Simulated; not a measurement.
## HfB2 (P6/mmm): pressure against volume, fitted and tested on a withheld row

System: HfB2 (P6/mmm), 2 B and 1 Hf in the cell. From the study “Phonons of HfB2 (P6/mmm) against volume”.

Method: DFT PBEsol, scalar-relativistic, plane waves, PAW; PAW set soft_1. Settings shared by all rows: cutoff 420 eV, 15×15×12 k-mesh. Spin-orbit coupling is left out, which can matter for the heavy elements here. The PAW files were made for PBE; the program adapts parts of them to the functional of the run, but their partial waves stay those of PBE, an approximation that was not tested in this session. Only the zone centre was solved, so an instability at another wavevector cannot show here.

Each row is one cell with its response, relaxed at fixed volume as far as symmetry leaves anything free; energies are extrapolated to zero smearing, and E0 is that at rest; shape and atoms are relaxed in each cell where symmetry leaves them free; all runs use 15×15×12 k points and Methfessel-Paxton smearing of 0.2 eV.

Results; the value marked ? is withheld:

| volume (Å³/atom) | pressure (GPa) |
| --- | --- |
| 8.7583 | 33.71 |
| 8.9529 | 25.56 |
| 9.1475 | ? |
| 9.3421 | 11.52 |
| 9.5368 | 5.48 |
| 9.6341 | 2.67 |
| 9.7314 | 0.00 |
| 9.926 | -4.97 |
| 10.121 | -9.47 |
| 10.315 | -13.56 |

**Question.** Choose a law, fit it, and give the withheld pressure (volume = 9.1475 Å³/atom).

**Law.** The bulk modulus is B = −dP/d ln V, and it changes with volume, so the pressure is fitted as a parabola in u = ln(V/9.6341). In symbols, P = c0 + c1 u + c2 u², with pressure in GPa.

**Fit.** Least squares on 9 rows gives c0 = 2.6561, c1 = -273.477 and c2 = 542.138.

| volume (Å³/atom) | u | computed | fit | computed − fit |
| --- | --- | --- | --- | --- |
| 8.7583 | -0.095307 | 33.71 | 33.645 | 0.065 |
| 8.9529 | -0.073331 | 25.56 | 25.626 | -0.066 |
| 9.3421 | -0.030778 | 11.52 | 11.587 | -0.067 |
| 9.5368 | -0.010151 | 5.48 | 5.488 | -0.008 |
| 9.6341 | 0 | 2.67 | 2.656 | 0.014 |
| 9.7314 | 0.010049 | 0.00 | -0.037 | 0.037 |
| 9.926 | 0.029849 | -4.97 | -5.024 | 0.054 |
| 10.121 | 0.049304 | -9.47 | -9.509 | 0.039 |
| 10.315 | 0.06829 | -13.56 | -13.491 | -0.069 |

At V = 9.6341, where u = 0, the slope gives B = −dP/d ln V = 273 GPa. The fit crosses zero pressure at u = 0.00991, V = 9.73 Å³/atom.

**Prediction.** At volume = 9.1475 Å³/atom, u = -0.051828, so the law predicts 18.286 GPa. The computed value is 18.19 GPa, 0.096 below the prediction (0.5 % of it). The row lies between fitted rows, so this is an interpolation. The miss is 1.9 times the rms residual of the fit, 0.051.

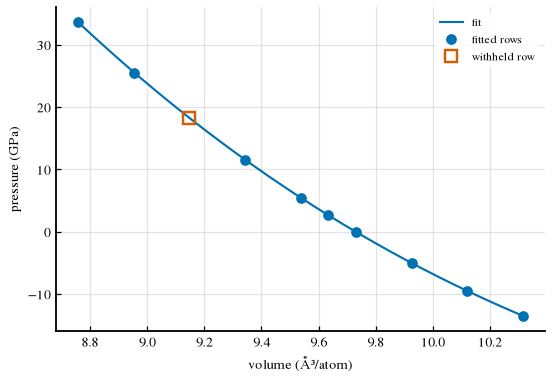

The rows, the fitted law and the withheld row.

Wall times in the study that this comes from, which may hold more runs than are used here (PBEsol, HfB2, 3 atoms, k-mesh 15×15×12, cutoff 420 eV), all on 4 threads of Arm Neoverse V1, shared host:

| run | runs | wall time |
| --- | --- | --- |
| cell relaxation | 11 | 6.7 to 9.9 s each |
| DFPT phonons | 10 | 32 to 33 s each |

[Hosts, paths, dates, database ids (printed as entryN), source tags and the programs' standing remarks are cut or masked in the printed files.]
